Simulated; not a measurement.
# Ga_i (6-fold void) (+2) in a 72-atom cell of GaN (P6_3mc), part 2 of 2

How does the lattice of GaN (P6_3mc) respond to Ga_i (6-fold void) at charge +2, and which states lie at the filling edge? The model is a cell of 72 host atoms with 1 Ga put in.

Plane-wave PAW DFT, r2SCAN; relaxation and single points of a defect supercell at fixed charge in a uniform background.

So far: The starting structure; Relaxation, r2SCAN.

In doubt: warnings of the run leave room for a lower electronic state (step 2), so energies may not be the lowest and differences between runs may mislead.

### 2. Relaxation, r2SCAN (continued)

Level of this step: plane-wave PAW DFT, r2SCAN; relaxation of all atoms of a defect supercell at fixed charge in a uniform background; PAW set soft_1.

Relaxation path:

| step | energy less that of the first step (eV) | largest force component (eV/Å) |
| --- | --- | --- |
| 1 | 0.0000 | 13.3230 |
| 2 | -7.5003 | 4.8760 |
| 3 | -10.1660 | 1.7231 |
| 4 | -10.6222 | 0.8454 |
| 5 | -10.8688 | 0.6334 |
| 6 | -11.0629 | 0.2932 |
| 7 | -11.1208 | 0.0499 |
| 8 | -11.1217 | 0.0255 |
| 9 | -11.1219 | 0.0119 |

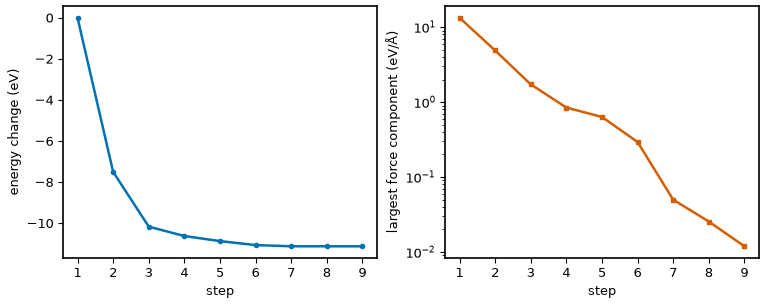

Energy and largest force along the relaxation.

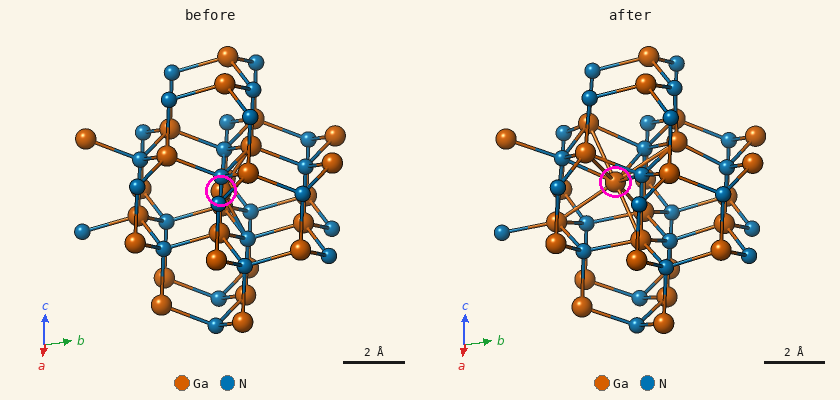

Before and after: the atoms that start within 5 Å of the centre. Ga73, which moves most, is ringed if it is among them.

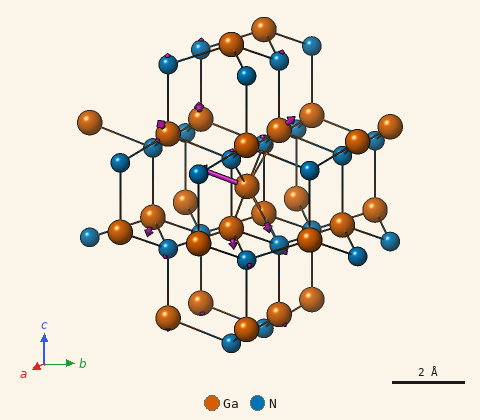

Displacements in the relaxation from the typed sites near the centre, exaggerated, the mean shift taken out; the longest in the cell stands for 0.93 Å.

The atoms that moved most (Å, from the sites as typed, ahead of the random displacement, the mean shift of all atoms taken out):

| atom | dx | dy | dz | length |
| --- | --- | --- | --- | --- |
| Ga73 | 0.003 | -0.888 | 0.288 | 0.933 |
| Ga66 | -0.003 | 0.185 | 0.164 | 0.247 |
| Ga34 | -0.151 | -0.070 | 0.163 | 0.233 |
| Ga58 | 0.146 | -0.070 | 0.166 | 0.232 |
| Ga65 | 0.064 | 0.047 | -0.214 | 0.228 |
| Ga41 | -0.059 | 0.044 | -0.212 | 0.225 |
| Ga33 | 0.001 | -0.061 | -0.211 | 0.220 |
| N68 | 0.002 | 0.061 | -0.067 | 0.091 |

The largest force component ends at 0.0119 eV/Å, within the tolerance of 0.02 eV/Å. The energy fell by 11.12 eV, counted from the randomly displaced start.

Neighbours of Ga73 at the end:

| atom | distance (Å) |
| --- | --- |
| N67 | 1.958 |
| N35 | 1.958 |
| N43 | 1.960 |
| Ga41 | 2.412 |
| Ga65 | 2.414 |
| Ga33 | 2.415 |
| Ga58 | 2.498 |
| Ga66 | 2.503 |
| Ga34 | 2.504 |

### 3. Levels and charges at this geometry

The relaxed structure is kept and the sampling changed to a 2×2×2 shifted mesh. This run also reports how far each state near the gap is spread, and the spin density at the nuclei.

The sampling is now a 2×2×2 shifted mesh.

qp2_M1.point/input.yaml

```yaml
crystal:
  checkpoint: "../qp2_M1.relax.run"
  host: checkpoint
total_charge: 2
basis:
  ecutwfc: 500
  xc_grid: 2
hamiltonian:
  xc: r2scan
  pseudopotentials: { kind: paw, paw: { folder: soft_1 } }
kpoints:
  mp_grid: { grid: [2, 2, 2], shift: [0.5, 0.5, 0.5] }
magnetization:
  spin_polarized: true
  initial_magnetization: 1
  spin_locking: { lock_magnetization: hard }
scf:
  occupations: { method: fermi_dirac, width: 0.01 }
  max_iter: 100
output:
  forces: true
  eigenvalues: true
  charged_corrections:
    epsilon: [5.83, 5.83, 6.02]
    static_epsilon: [10.1, 10.1, 11.19]
    defect_position: [0.72109, 0.775513, 0.34375]
  eigenstates: { localisation: true }
  populations: true
  efg: {}
checkpoint:
  read: "../qp2_M1.relax.run"
  write: "../qp2_M1.point.run"
  compress: false
  write_wavefunctions: false
  write_every: 100000
```

On the command line:

```bash
dft run input.yaml --threads 4 --pin off --max-ram 15073MiB --backend cpu --events-out ev --progress --plain --runs-dir out
```

Numbers of over 12 decimals in the logs are rounded to 6 here.

The program printed:

```text
[...]
crystal.checkpoint: the structure is that of <dir>, a `relax` run, at its step 9: its result, under r2scan at a charge of 2 e; 73 atoms read, 0 with a starting moment; crystal.structure_sha256 for this input is
[...]
Crystal: 73 atoms, lattice volume = 818.845 Å³
Basis set: ecut = 500 eV, 20899 PW (Γ), exchange–correlation on 144×144×160 points (8 copies of the dense FFT grid, shifted against one another)
Bands: 403, of which v1, the nominal top of the filled ones, is band 330 counted from 1 (329 counted from 0)
Symmetry: 1 space group operations
[...]
k-points: 4 of 8 (time reversal used)
[...]
Stability of the state it starts from, as read at its close in the collinear treatment: not read, because the mixer in use, unlike msr1, does not test its closes by its own steps (another_mixer); its run was given moments
Starting moments: Σ|m| = 1 μB on 73 of 73 sites; this step starts from the density that it was given
[...]
SCF iter   9: F=-154156.431230 eV  HF=-154156.431230 eV  |F-HF|=4.09e-8  |Δ(HF+E_count)|=   2.49e-8  Δρ=2.37e-6 (↑2.35e-6 ↓2.37e-6)  dr2=9.35e-8  dr2_τ=5.68e-10  dr2_m=3.80e-10  M=1.000 μB ∫|m|=1.224 μB  ethr=1.52e-11  ⟨swp⟩=4.1  Hψ=8668  notcnv=0
SCF 1 converged in 9 iterations: F = -154156.431230 eV  dr2 = 9.35e-8
[...]
this state was not tested for a lower state beside it, because the mixer in use, unlike msr1, does not test its closes by its own steps (another_mixer; see scf.mixing.algorithm and scf.lower_state_search)
SCF converged after 9 iterations
Magnetization: 1.0000 μB (330.0000 up, 329.0000 down)
Absolute magnetization: 1.1918 μB (∫|ρ↑−ρ↓|, with the PAW one-centre terms)
[...]
Per-site moments (μB) at R_I (Å): [(7.64971363267818e-6, 0.795823), (-2.2735530157834905e-5, 0.798954), (0.00248308, 0.800070), [... 70 left out ...]
Free energy (F): -154156.431230 eV
[...]
Internal energy: -154156.431230 eV  (E = F + TS)
E sigma→0 (E₀):  -154156.431230 eV
Fermi energy:    11.990049 (↑ 12.365188, ↓ 10.987756) eV
[...]
--- Forces (eV/Å), atoms counted from 1 ---
  atom   1  Ga    -0.01318977     0.00798181     0.01424694
  atom   2  Ga     0.01772788    -0.01464019     0.00652086
  [... 32 atoms left out ...]
  atom  35  N     -0.00487023     0.09004085    -0.06389368
  atom  36  N      0.04337696     0.04351685     0.02861494
  [... 4 atoms left out ...]
  atom  41  Ga    -0.03309903     0.02120884    -0.01079811
  [... 1 atom left out ...]
  atom  43  N      0.06551808    -0.03335890    -0.03062993
  [... 5 atoms left out ...]
  atom  49  Ga     0.00066872     0.02596213     0.00842472
  [... 15 atoms left out ...]
  atom  65  Ga     0.02456137     0.02892569    -0.00598304
  atom  66  Ga     0.00960540     0.00272845     0.01496292
  atom  67  N     -0.08263368    -0.04865214    -0.07008513
  atom  68  N     -0.00579160    -0.05318087     0.02802995
  [... 4 atoms left out ...]
  atom  73  Ga    -0.00692715    -0.00117562     0.03317407
  max |Σ_I F_I| component: 4.97e-3 eV/Å
--- PAW observables at the nuclei: V_zz in 10²¹ V/m², potentials from the cell's mean, atoms counted from 1 ---
  [... 68 lines on atoms farther from the defect left out ...]
  atom  35  N  V_zz =    +1.688100   η = 0.2962   by run symmetry: allowed
            electrostatic potential = -517.628743 V   contact ρ = 1413.763879 e/Å³   contact ρ_s (e/Å³): all electrons +0.733209, valence +0.790844
  atom  36  N  V_zz =    +1.110576   η = 0.1603   by run symmetry: allowed
[...]
atom  41  Ga V_zz =   +13.121998   η = 0.5842   by run symmetry: allowed
[...]
atom  43  N  V_zz =    +1.700313   η = 0.2858   by run symmetry: allowed
[...]
atom  49  Ga V_zz =    +1.586670   η = 0.9782   by run symmetry: allowed
[...]
atom  65  Ga V_zz =   +13.285548   η = 0.5823   by run symmetry: allowed
[...]
atom  66  Ga V_zz =   -10.838592   η = 0.6806   by run symmetry: allowed
[...]
atom  67  N  V_zz =    +1.687692   η = 0.3127   by run symmetry: allowed
[...]
atom  68  N  V_zz =    +1.110023   η = 0.1514   by run symmetry: allowed
[...]
atom  73  Ga V_zz =    -1.012969   η = 0.1664   by run symmetry: allowed
[...]
F Makov-Payne    = n/a  (the rows are of the electrons' constant alone; dft place-levels tells what screens the charge)
[...]
--- Band table (eV; the first three rows and the last of 8) ---
[...]
[... further k-points left out ...]
--- Löwdin populations: 73 sites ---
  site symbol       q [e]    m [muB]
     0     Ga     12.1175    -0.0000
     1     Ga     12.1253    -0.0000
  [... 32 atoms left out ...]
    34      N      5.7835     0.0742
    35      N      5.7913     0.0863
  [... 4 atoms left out ...]
    40     Ga     12.1407    -0.0022
  [... 1 atom left out ...]
    42      N      5.7834     0.0748
  [... 5 atoms left out ...]
    48     Ga     12.1214     0.0021
  [... 15 atoms left out ...]
    64     Ga     12.1403    -0.0027
    65     Ga     12.1232    -0.0034
    66      N      5.7834     0.0746
    67      N      5.7912     0.0870
  [... 4 atoms left out ...]
    72     Ga     12.4003     0.3612
  spilling = 0.001766 (of n_electrons = 659.000000)
```

Run time: 6.6 min. Hardware: 4 threads of Arm Neoverse V2, shared host; peak memory 8.1 GiB.

Reading the cycles: dr2 is the Hartree energy of the density residual (eV), the measure of convergence; HF is the Harris–Foulkes estimate of the energy, which meets the free energy F at convergence.

Under r2SCAN at a 2×2×2 shifted mesh the largest force component on this structure is 0.09 eV/Å.

From eigenstates.tsv, first k-point; energies on the run's zero. The participation number counts the atoms that a state is spread over, of 73; bands count from 0.

| spin | band | energy (eV) | occupation | participation | largest share on | share |
| --- | --- | --- | --- | --- | --- | --- |
| down | 323 | 9.089 | 1.00 | 40.9 | N71 | 0.05 |
| down | 324 | 9.123 | 1.00 | 41.6 | N63 | 0.05 |
| down | 325 | 9.164 | 1.00 | 44.3 | N47 | 0.05 |
| down | 326 | 9.184 | 1.00 | 39.3 | N63 | 0.04 |
| down | 327 | 9.399 | 1.00 | 46.4 | N4 | 0.03 |
| down | 328 | 9.450 | 1.00 | 40.4 | N7 | 0.05 |
| down | 329 | 12.567 | 0.00 | 10.1 | Ga73 | 0.26 |
| down | 330 | 13.683 | 0.00 | 64.9 | Ga73 | 0.03 |
| down | 331 | 14.195 | 0.00 | 47.1 | N67 | 0.05 |
| down | 332 | 14.334 | 0.00 | 51.4 | N43 | 0.05 |
| down | 333 | 14.470 | 0.00 | 62.2 | Ga58 | 0.04 |
| up | 324 | 9.106 | 1.00 | 40.0 | N63 | 0.06 |
| up | 325 | 9.135 | 1.00 | 43.6 | N47 | 0.05 |
| up | 326 | 9.168 | 1.00 | 39.0 | N63 | 0.04 |
| up | 327 | 9.377 | 1.00 | 45.2 | N4 | 0.04 |
| up | 328 | 9.435 | 1.00 | 39.4 | N7 | 0.05 |
| up | 329 | 11.644 | 1.00 | 9.0 | Ga73 | 0.28 |
| up | 330 | 13.611 | 0.00 | 65.2 | N35 | 0.03 |
| up | 331 | 14.102 | 0.00 | 42.5 | Ga65 | 0.05 |
| up | 332 | 14.251 | 0.00 | 42.7 | N43 | 0.06 |
| up | 333 | 14.433 | 0.00 | 61.2 | Ga58 | 0.03 |
| up | 334 | 14.539 | 0.00 | 55.4 | N43 | 0.05 |

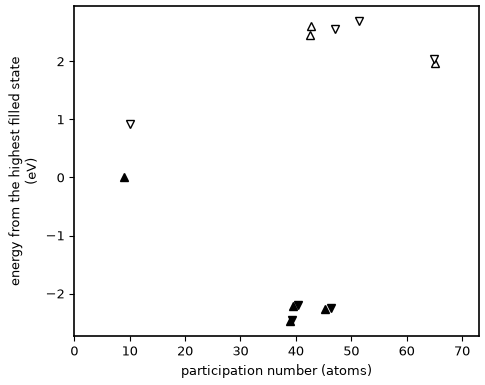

States next to the filling edge at the first k-point: energy against spread. Filled marks are occupied, open marks empty; triangles up and down are the spins.

Under r2SCAN at the first k-point of a 2×2×2 shifted mesh, the highest filled state is spin up, spread over 9 of 73 atoms, and the lowest empty one, 0.92 eV above it, is spin down, spread over 10 of 73 atoms.

Löwdin populations of the atoms near the centre, and their excess over far atoms of the same element, which can also hold differences between inequivalent host sites (the log counts sites from 0):

| atom | distance from the centre (Å) | electrons | excess |
| --- | --- | --- | --- |
| Ga73 | 0.93 | 12.400 | 0.276 |
| N43 | 1.87 | 5.783 | -0.024 |
| N67 | 1.88 | 5.783 | -0.024 |
| N68 | 1.96 | 5.791 | -0.016 |
| Ga41 | 2.03 | 12.141 | 0.017 |
| Ga65 | 2.04 | 12.140 | 0.016 |
| Ga66 | 2.10 | 12.123 | -0.001 |
| N35 | 2.89 | 5.783 | -0.024 |

The largest moments in the atoms' spheres: Ga73 0.11, N60 0.07, N68 0.07, N36 0.07, N43 0.06, N67 0.06 μB.

Isotropic hyperfine couplings from the contact spin densities (Fermi contact term with core polarisation, no dipolar part), the largest:

| atom | isotope | distance from the centre (Å) | contact spin density (e/Å³) | A (MHz) |
| --- | --- | --- | --- | --- |
| Ga73 | 69Ga | 0.93 | 25.4 | 4054.9 |
| Ga26 | 69Ga | 4.87 | 0.706 | 112.6 |
| Ga18 | 69Ga | 3.73 | 0.700 | 111.7 |
| Ga42 | 69Ga | 3.72 | 0.699 | 111.4 |
| Ga65 | 69Ga | 2.04 | -0.534 | -85.1 |
| Ga33 | 69Ga | 3.04 | -0.533 | -85.0 |
| Ga41 | 69Ga | 2.03 | -0.525 | -83.7 |
| N43 | 14N | 1.87 | 0.737 | 35.3 |
| N67 | 14N | 1.88 | 0.735 | 35.2 |
| N35 | 14N | 2.89 | 0.733 | 35.1 |

From the caveats of place-levels on the r2SCAN run of this state at a 2×2×2 shifted mesh, each cut to its opening words:

- charge +2 (1 μB): it parts from the run at its places by a charge that spreads by about 2.2 Å along one vector (1.4 Å or more is wide), by its potential at epsilon [5.83, 5.83, [...]
- charge +2 (1 μB): flagged: stability check not made

### 4. Summary of results

| Quantity | Value |
| --- | --- |
| charge | +2 |
| total moment | 1.00 μB, locked in the input |
| energy gained in the first finished relaxation of this state as set up | 11.12 eV, from the start as set up |
| largest displacement from the places given at the start | 0.93 Å |
| neighbours of Ga73 | N 1.96, N 1.96, N 1.96, Ga 2.41, Ga 2.41, Ga 2.42 Å |
| correction by place-levels, image charge and alignment (r2SCAN) | 1.34 eV |
| highest filled state at the first k-point | spin up, spread over 9 of 73 atoms |
| lowest empty state at the first k-point | 0.92 eV above it, spin down, spread over 10 of 73 atoms |
| largest moment in an atom's sphere | 0.11 μB on Ga73 |
| largest contact hyperfine coupling | 4055 MHz (69Ga, Ga73) |

**Reading.** At charge +2 the cell relaxes by 11.12 eV from its start (a figure that depends in part on that start) in its first finished relaxation; after the last one (r2SCAN) atoms stand up to 0.93 Å from the places given at the start; at the first k-point the highest filled state is spread over 9 of 73 atoms and the lowest empty one lies 0.92 eV above it. place-levels (r2SCAN) holds charge +2 at 1 μB, and puts (+3/+2) at 1.33 eV and (+2/+1) at 1.52 eV above the valence top, with a gap of 2.35 eV. The energy fell by 11.122 eV from the randomly displaced start; against the sites as typed, Ga73 ends farthest off, by 0.93 Å, once the mean shift is taken out. Ga73 ends 0.93 Å from where it was put, so the defect's name tells the start alone. Against a neutral run at the same places, place-levels reads the difference in charge as wide (2.16 Å where it is widest against the cell, wide from 1.43 Å); the carrier so read can be that of either run. What this leaves open: r2SCAN makes the gap too small and tends to spread out bound carriers.

[Logs are printed without paths, hosts, clocks, repeated set-up lines and the standing remarks that a program may print on its own settings, such as how far it seeks lower states.]

[Hosts, paths, dates, database ids (printed as entryN), source tags and the programs' standing remarks are cut or masked in the printed files.]

[A defect's name tells the site on which it was built; relaxed atoms can leave that site.]

[For some hosts the program warned that the k-mesh of the response run may be too coarse for force constants and the static dielectric constant; such warnings are not shown here.]
